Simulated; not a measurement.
Geometry relaxation of Si₁₆O₃₁ (part 1 of 3)

- system: Si₁₆O₃₁ (defect cell, 47 atoms in the cell)
- method: DFT PBE, scalar-relativistic, plane waves, PAW, spin-polarised

The structure derives from an entry of the Crystallography Open Database.

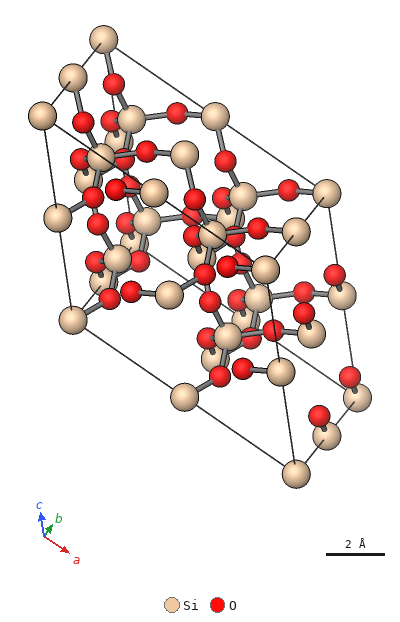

*The structure as given in the input (ball-and-stick view of the cell of the calculation, seen slightly off an axis). An atom can appear more than once, as a periodic image.*

The input
```yaml
crystal:
  lattice:
    - [9.4962, 0.0, 0.0]
    - [0.0, 9.4962, 0.0]
    - [-4.7481, -4.7481, 7.488]
  atoms:
    - { symbol: Si, position: [0.0, 0.0, 0.0] }
    - { symbol: Si, position: [0.0, 0.0, 0.5] }
    - { symbol: Si, position: [0.5, 0.0, 0.5] }
    - { symbol: Si, position: [0.5, 0.0, 0.0] }
    - { symbol: Si, position: [0.0, 0.5, 0.5] }
    - { symbol: Si, position: [0.0, 0.5, 0.0] }
    - { symbol: Si, position: [0.5, 0.5, 0.0] }
    - { symbol: Si, position: [0.5072968203, 0.5028402753, 0.4984838558], spin: 0.5 }
    - { symbol: Si, position: [0.1291130765, 0.3815355316, 0.254762622], spin: 0.5 }
    - { symbol: Si, position: [0.125, 0.375, 0.75] }
    - { symbol: Si, position: [0.625, 0.375, 0.75] }
    - { symbol: Si, position: [0.625, 0.375, 0.25] }
    - { symbol: Si, position: [0.125, 0.875, 0.75] }
    - { symbol: Si, position: [0.125, 0.875, 0.25] }
    - { symbol: Si, position: [0.625, 0.875, 0.25] }
    - { symbol: Si, position: [0.625, 0.875, 0.75] }
    - { symbol: O, position: [0.3125, 0.49919, 0.875] }
    - { symbol: O, position: [0.8125, 0.49919, 0.875] }
    - { symbol: O, position: [0.8125, 0.49919, 0.375] }
    - { symbol: O, position: [0.3125, 0.99919, 0.875] }
    - { symbol: O, position: [0.3125, 0.99919, 0.375] }
    - { symbol: O, position: [0.8125, 0.99919, 0.375] }
    - { symbol: O, position: [0.8125, 0.99919, 0.875] }
    - { symbol: O, position: [0.1278832409, 0.1956553459, 0.1276286839], spin: 0.5 }
    - { symbol: O, position: [0.12419, 0.1875, 0.625] }
    - { symbol: O, position: [0.62419, 0.1875, 0.625] }
    - { symbol: O, position: [0.62419, 0.1875, 0.125] }
    - { symbol: O, position: [0.12419, 0.6875, 0.625] }
    - { symbol: O, position: [0.12419, 0.6875, 0.125] }
    - { symbol: O, position: [0.62419, 0.6875, 0.125] }
    - { symbol: O, position: [0.6183921709, 0.6884819245, 0.6179177281], spin: 0.5 }
    - { symbol: O, position: [0.0614685052, 0.3709506334, 0.3774794271], spin: 0.5 }
    - { symbol: O, position: [0.0625, 0.37581, 0.875] }
    - { symbol: O, position: [0.5625, 0.37581, 0.875] }
    - { symbol: O, position: [0.5609968606, 0.3796303517, 0.370532986], spin: 0.5 }
    - { symbol: O, position: [0.0625, 0.87581, 0.875] }
    - { symbol: O, position: [0.0625, 0.87581, 0.375] }
    - { symbol: O, position: [0.5625, 0.87581, 0.375] }
    - { symbol: O, position: [0.5625, 0.87581, 0.875] }
    - { symbol: O, position: [-0.0006860848, 0.439932291, 0.119586085], spin: 0.5 }
    - { symbol: O, position: [0.00081, 0.4375, 0.625] }
    - { symbol: O, position: [0.5065887037, 0.444645203, 0.6271016939], spin: 0.5 }
    - { symbol: O, position: [0.50081, 0.4375, 0.125] }
    - { symbol: O, position: [0.00081, 0.9375, 0.625] }
    - { symbol: O, position: [0.00081, 0.9375, 0.125] }
    - { symbol: O, position: [0.50081, 0.9375, 0.125] }
    - { symbol: O, position: [0.50081, 0.9375, 0.625] }
magnetization:
  spin_polarized: true
basis:
  ecutwfc: 420
  fft_grid_basis: typed
kpoints:
  mp_grid: { grid: [2, 2, 2] }
hamiltonian:
  xc: pbe
  pseudopotentials: { kind: paw }
scf:
  occupations: { method: gaussian, width: 0.05 }
output:
  forces: true
  stress: false
  eigenvalues: false
  bader: false
  write_density: false
  volumetric_format: npy
  populations: true
relax:
  adjacent_minimum: "off"
  max_steps: 30
  f_tol: 0.05
```

Command:
```bash
dft run input.yaml --threads 4 --pin off --max-ram 10240MiB --backend cpu --events-out ev --progress --plain --runs-dir out
```

The program's output
```
settings of this run that can trade accuracy for cost: output.eigenvalues: false. Do not mix this run's numbers with those of runs without the same settings; the input reference describes each key
Engine: dft, aarch64-unknown-linux-gnu
Pseudopotentials: kind: paw
Pseudopotential: Si, paw, valence charge 4, recommended cutoff 420 eV (normal), Si.paw
Pseudopotential: O, paw, valence charge 6, recommended cutoff 420 eV (normal), O.paw
Functional definition: PBE
  parameter kappa = 0.804
  parameter beta = 0.06672455060314922
  exchange = pbe_x(kappa = kappa, mu = beta*pi^2/3)
  correlation = pbe_c(beta = beta)
Crystal: 47 atoms, lattice volume = 675.251 Å³
Basis set: ecut = 420 eV, 13185 PW (Γ), exchange–correlation on 128×128×144 points (8 copies of the dense FFT grid, shifted against one another)
Bands: 174, of which v1, the nominal top of the filled ones, is band 125 counted from 1 (124 counted from 0)
Symmetry: 1 space group operations
Space group: P1 (ITA 1), of the structure as read, at distance tolerance 8.8e-5 Å
Magnetic group: BNS 1.1 (UNI 1), of the structure as read, at distance tolerance 8.8e-5 Å
k-points: 8
Non-local potential: Si, projectors of the file, l = 0: 2, l = 1: 2, l = 2: 2
Non-local potential: O, projectors of the file, l = 0: 2, l = 1: 2, l = 2: 1
PAW form: soft (Blöchl's): semilocal exchange-correlation on the pseudo side does not see the compensation charge
PAW one-centre angular grid: Si, 110 points (default); XC on 64 Gauss nodes
PAW one-centre angular grid: O, 110 points (default); XC on 64 Gauss nodes
Initial density: superposition of atomic densities (chi_scale 0.1, normalization cell, long waves kept (reshape's long-wave potential 0.17 eV rms))
Starting moments: Σ|m| = 4 μB on 8 of 47 sites
Initial wavefunctions: pseudopotential atomic-orbital guess
Functional: x = pbe(κ = 0.804, μ = 0.2195149727645171), c = pbe(β = 0.06672455060314922)
SCF iter   1: F=—  HF=-27838.694991 eV  |F-HF|=—  |Δ(HF+E_count)|=         —  Δρ=6.67e-2 (↑5.66e-2 ↓6.67e-2)  dr2=8.98e1  dr2_m=1.28e0  M=0.000 μB ∫|m|=0.432 μB  β_m=0.30  ethr=3.10e-3  ⟨swp⟩=6.0  Hψ=12640  notcnv=0  defer=214
preconditioner: auto → Resta (q_TF=auto, 2.312 Å⁻¹)  ε∞=2.6  [insulator: Δε(μ)=3.269 eV  Ē_g=17.779 eV  σ=0.050 eV  W_gap=1.00  n_scr=144 (ndim 8)  ℏωp=22.6 eV  f_vac=0.101  D(μ)=0.00/eV (n_scr^D=0)  ε∞_Penn≈2.6]
spin=Collinear: Resta preconditioning applied to the charge; magnetization (m = ρ↑ − ρ↓) channel mixes plain (no charge-response kernel on spin).
SCF iter   2: F=—  HF=-27817.046716 eV  |F-HF|=—  |Δ(HF+E_count)|=    2.16e1  Δρ=3.13e-2 (↑2.62e-2 ↓3.13e-2)  dr2=1.84e1  dr2_m=6.60e-1  M=0.000 μB ∫|m|=0.341 μB  β_m=0.30  ethr=3.10e-3  ⟨swp⟩=3.0  Hψ=5410  notcnv=0  defer=687
SCF iter   3: F=—  HF=-27813.304664 eV  |F-HF|=—  |Δ(HF+E_count)|=    3.74e0  Δρ=1.71e-2 (↑1.71e-2 ↓1.59e-2)  dr2=2.65e0  dr2_m=3.46e-1  M=0.000 μB ∫|m|=0.272 μB  β_m=0.30  ethr=3.10e-3  ⟨swp⟩=2.4  Hψ=5055  notcnv=0  defer=692
SCF iter   4: F=—  HF=-27813.338372 eV  |F-HF|=—  |Δ(HF+E_count)|=   3.37e-2  Δρ=5.99e-3 (↑5.17e-3 ↓5.99e-3)  dr2=6.89e-2  dr2_m=1.80e-1  M=0.000 μB ∫|m|=0.212 μB  β_m=0.30  ethr=1.06e-3  ⟨swp⟩=3.9  Hψ=4209  notcnv=0  defer=692
SCF iter   5: F=—  HF=-27813.403646 eV  |F-HF|=—  |Δ(HF+E_count)|=   6.53e-2  Δρ=4.16e-3 (↑4.06e-3 ↓4.16e-3)  dr2=2.51e-2  dr2_m=9.64e-2  M=0.000 μB ∫|m|=0.166 μB  β_m=0.30  ethr=2.76e-5  ⟨swp⟩=2.7  Hψ=4157  notcnv=0  defer=687
SCF iter   6: F=—  HF=-27813.454242 eV  |F-HF|=—  |Δ(HF+E_count)|=   5.06e-2  Δρ=3.01e-3 (↑3.01e-3 ↓2.82e-3)  dr2=2.31e-3  dr2_m=5.19e-2  M=0.000 μB ∫|m|=0.129 μB  β_m=0.30  ethr=1.00e-5  ⟨swp⟩=2.0  Hψ=3736  notcnv=0  defer=687
SCF iter   7: F=—  HF=-27813.467691 eV  |F-HF|=—  |Δ(HF+E_count)|=   1.34e-2  Δρ=2.16e-3 (↑2.12e-3 ↓2.16e-3)  dr2=4.20e-4  dr2_m=2.82e-2  M=0.000 μB ∫|m|=0.100 μB  β_m=0.30  ethr=9.24e-7  ⟨swp⟩=2.0  Hψ=3654  notcnv=0  defer=687
Mixer restart at iter 7: flushing history
spin-set hold released at iteration 7 (site moments contracting): the magnetisation degrees of freedom join the quasi-Newton model from the next iteration; the mixer history was flushed
SCF iter   8: F=—  HF=-27813.473578 eV  |F-HF|=—  |Δ(HF+E_count)|=   5.89e-3  Δρ=1.59e-3 (↑1.58e-3 ↓1.59e-3)  dr2=2.13e-4  dr2_m=1.55e-2  M=0.000 μB ∫|m|=0.078 μB  β_m=0.65  ethr=1.68e-7  ⟨swp⟩=2.0  Hψ=4096  notcnv=0  defer=687
SCF iter   9: F=—  HF=-27813.480557 eV  |F-HF|=—  |Δ(HF+E_count)|=   6.98e-3  Δρ=7.69e-5 (↑7.32e-5 ↓7.69e-5)  dr2=1.18e-5  dr2_m=3.20e-5  M=0.000 μB ∫|m|=0.009 μB  β_m=0.80  ethr=8.54e-8  ⟨swp⟩=3.0  Hψ=5660  notcnv=0  defer=687
SCF iter  10: F=—  HF=-27813.480608 eV  |F-HF|=—  |Δ(HF+E_count)|=   5.11e-5  Δρ=3.36e-5 (↑3.36e-5 ↓2.69e-5)  dr2=6.50e-6  dr2_m=3.55e-6  M=0.000 μB ∫|m|=0.003 μB  β_m=0.84  ethr=4.73e-9  ⟨swp⟩=3.6  Hψ=7087  notcnv=0
SCF iter  11: F=—  HF=-27813.480612 eV  |F-HF|=—  |Δ(HF+E_count)|=   4.62e-6  Δρ=1.54e-5 (↑1.22e-5 ↓1.54e-5)  dr2=2.84e-6  dr2_m=2.71e-7  M=0.000 μB ∫|m|=0.001 μB  β_m=0.73  ethr=2.60e-9  ⟨swp⟩=3.0  Hψ=6525  notcnv=0
SCF iter  12: F=-27813.480612 eV  HF=-27813.480612 eV  |F-HF|=6.59e-9  |Δ(HF+E_count)|=   3.40e-7  Δρ=1.74e-6 (↑1.74e-6 ↓1.64e-6)  dr2=4.78e-8  dr2_m=5.54e-9  M=0.000 μB ∫|m|=0.000 μB  ethr=1.14e-9  ⟨swp⟩=2.5  Hψ=4948  notcnv=0
WARN: the starting moments were not kept: the SCF closed with an absolute magnetisation of 1.7e-4 μB, where they sum to 4 μB in size (8 sites). That is at most 0.1 of that sum. Measured as dr2_m measures the in/out step, that magnetisation stands 1.8e-9 eV from none, at or under the dr2_threshold of 6.3e-5 eV: it is no larger than a step whose dr2_m would equal this threshold. The system may hold no moment; this SCF shows only that its start led to no more than that. To try another start: raise the starting moments (crystal.atoms[].spin, magnetization.per_species, magnetization.initial_magnetization, or on a non-collinear deck that types none of these the spinor_matrix: blocks that start its atoms; where the total moment is fixed, keep their sum and leave initial_magnetization as it is; typed ones take the place of any that the run laid by itself, positive ones on a crystal's lanthanoids without a Hubbard term where scf.initial_density.shell_occupations: [] is typed) or, if the notice of its spin-set hold's release reads "site moments contracting" or "site moments show no strong build", lengthen the hold (scf.mixing.spin_hold: { on: { confirm: 4 } }). Each may lead to a state that holds a moment. A second SCF, from the converged charge density, with the starting moments and any scf.initial_density.shell_occupations laid on it anew, would have followed, and was not run: the deck does not ask for one (magnetization.retry_lost_moments is false, the default). To let it run, set magnetization.retry_lost_moments: true and run the deck again, where that key's refused combinations let it; where memory then withholds it, that run's warning says so.
SCF 1 converged in 12 iterations: F = -27813.480612 eV  dr2 = 4.78e-8
  greatest PAW one-centre occupation: 0.869 electrons in one spin orbital (limit 2), on the O atom at site 34 (counted from 0), in its partial waves of l = 0
relax step   1: F+E_penalty+E_count = -27813.48061215 eV  Δ(F+E_penalty+E_count) = +0.000e0 eV  max|allowed force component| = 4.519e0 eV/Å  Δτ_max = 0.0000 Å  (12 SCF iters, dr2 threshold 6.25e-5 eV, accepted)
Initial density: handed on by an earlier stage of this run
Starting moments: Σ|m| = 4 μB on 8 of 47 sites; this step starts from the density that it was given
Initial wavefunctions: those handed on with the density
iter 1 solved again at ethr=1.64e-4 eV; its pass at ethr=3.10e-3 eV (dr2=4.09e-1 eV) is discarded
SCF iter   1: F=—  HF=-27814.590295 eV  |F-HF|=—  |Δ(HF+E_count)|=         —  Δρ=6.31e-3 (↑5.04e-3 ↓6.31e-3)  dr2=4.10e-1  dr2_m=4.95e-2  M=0.000 μB ∫|m|=0.093 μB  β_m=0.30  ethr=1.64e-4  ⟨swp⟩=1.4  Hψ=12636  notcnv=0  defer=673
preconditioner: auto → Resta (q_TF=auto, 2.312 Å⁻¹)  ε∞=2.9  [insulator: Δε(μ)=4.940 eV  Ē_g=16.490 eV  σ=0.050 eV  W_gap=1.00  n_scr=144 (ndim 8)  ℏωp=22.6 eV  f_vac=0.204  D(μ)=0.00/eV (n_scr^D=0)  ε∞_Penn≈2.9]
spin=Collinear: Resta preconditioning applied to the charge; magnetization (m = ρ↑ − ρ↓) channel mixes plain (no charge-response kernel on spin).
SCF iter   2: F=—  HF=-27814.565808 eV  |F-HF|=—  |Δ(HF+E_count)|=   2.45e-2  Δρ=4.46e-3 (↑3.69e-3 ↓4.46e-3)  dr2=2.03e-1  dr2_m=2.69e-2  M=0.000 μB ∫|m|=0.069 μB  β_m=0.65  ethr=1.64e-4  ⟨swp⟩=1.7  Hψ=2146  notcnv=0  defer=673
SCF iter   3: F=—  HF=-27814.566173 eV  |F-HF|=—  |Δ(HF+E_count)|=   3.64e-4  Δρ=7.78e-4 (↑7.78e-4 ↓6.89e-4)  dr2=1.05e-2  dr2_m=2.08e-4  M=0.000 μB ∫|m|=0.010 μB  β_m=0.61  ethr=8.13e-5  ⟨swp⟩=2.1  Hψ=3863  notcnv=0  defer=673
SCF iter   4: F=—  HF=-27814.566032 eV  |F-HF|=—  |Δ(HF+E_count)|=   1.41e-4  Δρ=2.06e-4 (↑2.06e-4 ↓1.89e-4)  dr2=1.32e-3  dr2_m=1.19e-5  M=0.000 μB ∫|m|=0.003 μB  β_m=0.72  ethr=4.20e-6  ⟨swp⟩=2.0  Hψ=4613  notcnv=0  defer=677
SCF iter   5: F=—  HF=-27814.566524 eV  |F-HF|=—  |Δ(HF+E_count)|=   4.92e-4  Δρ=6.68e-5 (↑6.38e-5 ↓6.68e-5)  dr2=1.48e-4  dr2_m=4.48e-7  M=0.000 μB ∫|m|=0.001 μB  β_m=0.81  ethr=5.28e-7  ⟨swp⟩=2.1  Hψ=3617  notcnv=0  defer=682
SCF iter   6: F=—  HF=-27814.566629 eV  |F-HF|=—  |Δ(HF+E_count)|=   1.05e-4  Δρ=4.66e-5 (↑4.66e-5 ↓4.65e-5)  dr2=4.64e-5  dr2_m=1.33e-7  M=0.000 μB ∫|m|=0.000 μB  β_m=0.72  ethr=5.90e-8  ⟨swp⟩=2.2  Hψ=4319  notcnv=0  defer=682
SCF iter   7: F=-27814.566633 eV  HF=-27814.566631 eV  |F-HF|=2.41e-6  |Δ(HF+E_count)|=   1.81e-6  Δρ=9.42e-6 (↑9.42e-6 ↓9.14e-6)  dr2=2.52e-6  dr2_m=4.03e-8  M=0.000 μB ∫|m|=0.000 μB  ethr=1.86e-8  ⟨swp⟩=3.4  Hψ=6670  notcnv=0
the starting moments were not kept: the SCF closed with an absolute magnetisation of 1.3e-4 μB, where they sum to 4 μB in size (8 sites). That is at most 0.1 of that sum. Measured as dr2_m measures the in/out step, that magnetisation stands 1.2e-9 eV from none, at or under the dr2_threshold of 1.0e-4 eV: it is no larger than a step whose dr2_m would equal this threshold.
SCF 2 converged in 7 iterations: F = -27814.566633 eV  dr2 = 2.52e-6
[... from here on the iterations of each SCF are left out, up to the last one ...]
relax step   2: F+E_penalty+E_count = -27814.56663342 eV  Δ(F+E_penalty+E_count) = -1.086e0 eV  max|allowed force component| = 2.466e0 eV/Å  Δτ_max = 0.1983 Å  (7 SCF iters, dr2 threshold 1.00e-4 eV, accepted)
preconditioner: auto → Resta (q_TF=auto, 2.312 Å⁻¹)  ε∞=2.9  [insulator: Δε(μ)=5.670 eV  Ē_g=16.422 eV  σ=0.050 eV  W_gap=1.00  n_scr=144 (ndim 8)  ℏωp=22.6 eV  f_vac=0.204  D(μ)=0.00/eV (n_scr^D=0)  ε∞_Penn≈2.9]
spin=Collinear: Resta preconditioning applied to the charge; magnetization (m = ρ↑ − ρ↓) channel mixes plain (no charge-response kernel on spin).
the starting moments were not kept: the SCF closed with an absolute magnetisation of 1.7e-4 μB, where they sum to 4 μB in size (8 sites). That is at most 0.1 of that sum. Measured as dr2_m measures the in/out step, that magnetisation stands 2.5e-9 eV from none, at or under the dr2_threshold of 1.0e-4 eV: it is no larger than a step whose dr2_m would equal this threshold.
SCF 3 converged in 7 iterations: F = -27814.874289 eV  dr2 = 1.18e-5
relax step   3: F+E_penalty+E_count = -27814.87428871 eV  Δ(F+E_penalty+E_count) = -3.077e-1 eV  max|allowed force component| = 1.623e0 eV/Å  Δτ_max = 0.1937 Å  (7 SCF iters, dr2 threshold 1.00e-4 eV, accepted)
preconditioner: auto → Resta (q_TF=auto, 2.312 Å⁻¹)  ε∞=2.9  [insulator: Δε(μ)=5.420 eV  Ē_g=16.453 eV  σ=0.050 eV  W_gap=1.00  n_scr=144 (ndim 8)  ℏωp=22.6 eV  f_vac=0.203  D(μ)=0.00/eV (n_scr^D=0)  ε∞_Penn≈2.9]
spin=Collinear: Resta preconditioning applied to the charge; magnetization (m = ρ↑ − ρ↓) channel mixes plain (no charge-response kernel on spin).
the starting moments were not kept: the SCF closed with an absolute magnetisation of 3.3e-4 μB, where they sum to 4 μB in size (8 sites). That is at most 0.1 of that sum. Measured as dr2_m measures the in/out step, that magnetisation stands 7.3e-9 eV from none, at or under the dr2_threshold of 1.0e-4 eV: it is no larger than a step whose dr2_m would equal this threshold.
SCF 4 converged in 6 iterations: F = -27815.074290 eV  dr2 = 3.38e-5
relax step   4: F+E_penalty+E_count = -27815.07428995 eV  Δ(F+E_penalty+E_count) = -2.000e-1 eV  max|allowed force component| = 2.846e-1 eV/Å  Δτ_max = 0.2000 Å  (6 SCF iters, dr2 threshold 1.00e-4 eV, accepted)
preconditioner: auto → Resta (q_TF=auto, 2.312 Å⁻¹)  ε∞=2.9  [insulator: Δε(μ)=5.414 eV  Ē_g=16.480 eV  σ=0.050 eV  W_gap=1.00  n_scr=144 (ndim 8)  ℏωp=22.6 eV  f_vac=0.203  D(μ)=0.00/eV (n_scr^D=0)  ε∞_Penn≈2.9]
spin=Collinear: Resta preconditioning applied to the charge; magnetization (m = ρ↑ − ρ↓) channel mixes plain (no charge-response kernel on spin).
the starting moments were not kept: the SCF closed with an absolute magnetisation of 6.1e-5 μB, where they sum to 4 μB in size (8 sites). That is at most 0.1 of that sum. Measured as dr2_m measures the in/out step, that magnetisation stands 2.4e-10 eV from none, at or under the dr2_threshold of 5.1e-6 eV: it is no larger than a step whose dr2_m would equal this threshold.
SCF 5 converged in 7 iterations: F = -27815.106860 eV  dr2 = 1.08e-6
relax step   5: F+E_penalty+E_count = -27815.10686036 eV  Δ(F+E_penalty+E_count) = -3.257e-2 eV  max|allowed force component| = 6.158e-2 eV/Å  Δτ_max = 0.0850 Å  (7 SCF iters, dr2 threshold 5.06e-6 eV, accepted)
preconditioner: auto → Resta (q_TF=auto, 2.312 Å⁻¹)  ε∞=2.9  [insulator: Δε(μ)=5.410 eV  Ē_g=16.471 eV  σ=0.050 eV  W_gap=1.00  n_scr=144 (ndim 8)  ℏωp=22.6 eV  f_vac=0.203  D(μ)=0.00/eV (n_scr^D=0)  ε∞_Penn≈2.9]
spin=Collinear: Resta preconditioning applied to the charge; magnetization (m = ρ↑ − ρ↓) channel mixes plain (no charge-response kernel on spin).
the starting moments were not kept: the SCF closed with an absolute magnetisation of 4.6e-6 μB, where they sum to 4 μB in size (8 sites). That is at most 0.1 of that sum. Measured as dr2_m measures the in/out step, that magnetisation stands 3.6e-12 eV from none, at or under the dr2_threshold of 1.0e-7 eV: it is no larger than a step whose dr2_m would equal this threshold.
SCF 6 converged in 8 iterations: F = -27815.109241 eV  dr2 = 6.46e-9
  greatest PAW one-centre occupation: 0.863 electrons in one spin orbital (limit 2), on the O atom at site 28 (counted from 0), in its partial waves of l = 0
relax step   6: F+E_penalty+E_count = -27815.10924084 eV  Δ(F+E_penalty+E_count) = -2.380e-3 eV  max|allowed force component| = 5.650e-2 eV/Å  Δτ_max = 0.0413 Å  (8 SCF iters, accepted)
SCF iter   1: F=—  HF=-27815.109634 eV  |F-HF|=—  |Δ(HF+E_count)|=         —  Δρ=4.19e-4 (↑3.62e-4 ↓4.19e-4)  dr2=2.12e-3  dr2_m=1.46e-4  M=0.000 μB ∫|m|=0.005 μB  β_m=0.30  ethr=8.59e-6  ⟨swp⟩=2.0  Hψ=5444  notcnv=0  defer=684
preconditioner: auto → Resta (q_TF=auto, 2.312 Å⁻¹)  ε∞=2.9  [insulator: Δε(μ)=5.401 eV  Ē_g=16.472 eV  σ=0.050 eV  W_gap=1.00  n_scr=144 (ndim 8)  ℏωp=22.6 eV  f_vac=0.203  D(μ)=0.00/eV (n_scr^D=0)  ε∞_Penn≈2.9]
spin=Collinear: Resta preconditioning applied to the charge; magnetization (m = ρ↑ − ρ↓) channel mixes plain (no charge-response kernel on spin).
SCF iter   2: F=—  HF=-27815.109439 eV  |F-HF|=—  |Δ(HF+E_count)|=   1.95e-4  Δρ=3.03e-4 (↑2.65e-4 ↓3.03e-4)  dr2=1.11e-3  dr2_m=7.99e-5  M=0.000 μB ∫|m|=0.003 μB  β_m=0.65  ethr=8.49e-7  ⟨swp⟩=1.0  Hψ=3216  notcnv=0  defer=684
SCF iter   3: F=—  HF=-27815.109285 eV  |F-HF|=—  |Δ(HF+E_count)|=   1.55e-4  Δρ=4.40e-5 (↑4.40e-5 ↓3.98e-5)  dr2=2.54e-5  dr2_m=1.60e-7  M=0.000 μB ∫|m|=0.000 μB  β_m=0.66  ethr=4.42e-7  ⟨swp⟩=2.3  Hψ=3727  notcnv=0  defer=684
SCF iter   4: F=—  HF=-27815.109880 eV  |F-HF|=—  |Δ(HF+E_count)|=   5.95e-4  Δρ=1.69e-5 (↑1.69e-5 ↓1.40e-5)  dr2=3.14e-6  dr2_m=8.89e-8  M=0.000 μB ∫|m|=0.000 μB  β_m=0.77  ethr=1.02e-8  ⟨swp⟩=2.0  Hψ=4072  notcnv=0  defer=684
SCF iter   5: F=—  HF=-27815.109881 eV  |F-HF|=—  |Δ(HF+E_count)|=   8.33e-7  Δρ=5.07e-6 (↑4.41e-6 ↓5.07e-6)  dr2=4.50e-7  dr2_m=7.11e-9  M=0.000 μB ∫|m|=0.000 μB  β_m=0.71  ethr=1.26e-9  ⟨swp⟩=2.1  Hψ=3978  notcnv=0  defer=684
iter 6 did not close the SCF: its close was put off for a magnetic moment that had not settled (scf_convergence_deferred on its scf_iter line)
SCF iter   6: F=-27815.109881 eV  HF=-27815.109881 eV  |F-HF|=2.51e-9  |Δ(HF+E_count)|=   8.63e-9  Δρ=1.81e-6 (↑1.67e-6 ↓1.81e-6)  dr2=6.79e-8  dr2_m=2.55e-10  M=0.000 μB ∫|m|=0.000 μB  β_m=0.81  ethr=4.00e-11  ⟨swp⟩=4.0  Hψ=8325  notcnv=0
SCF iter   7: F=-27815.109881 eV  HF=-27815.109881 eV  |F-HF|=6.12e-9  |Δ(HF+E_count)|=   1.55e-8  Δρ=9.34e-7 (↑9.31e-7 ↓9.34e-7)  dr2=1.83e-8  dr2_m=3.73e-11  M=0.000 μB ∫|m|=0.000 μB  ethr=2.71e-11  ⟨swp⟩=2.0  Hψ=8777  notcnv=0
the starting moments were not kept: the SCF closed with an absolute magnetisation of 6.8e-6 μB, where they sum to 4 μB in size (8 sites). That is at most 0.1 of that sum. Measured as dr2_m measures the in/out step, that magnetisation stands 3.4e-12 eV from none, at or under the dr2_threshold of 1.0e-7 eV: it is no larger than a step whose dr2_m would equal this threshold.
SCF 7 converged in 7 iterations: F = -27815.109881 eV  dr2 = 1.83e-8
relax step   7: F+E_penalty+E_count = -27815.10988062 eV  Δ(F+E_penalty+E_count) = -6.398e-4 eV  max|allowed force component| = 4.129e-3 eV/Å  Δτ_max = 0.0098 Å  (7 SCF iters, accepted)
```

The run behind this (47 atoms in its input) took 3 min on 4 threads of Arm Neoverse V2, with a peak memory of 3.3 GiB. The host was shared, and the program was a development build.
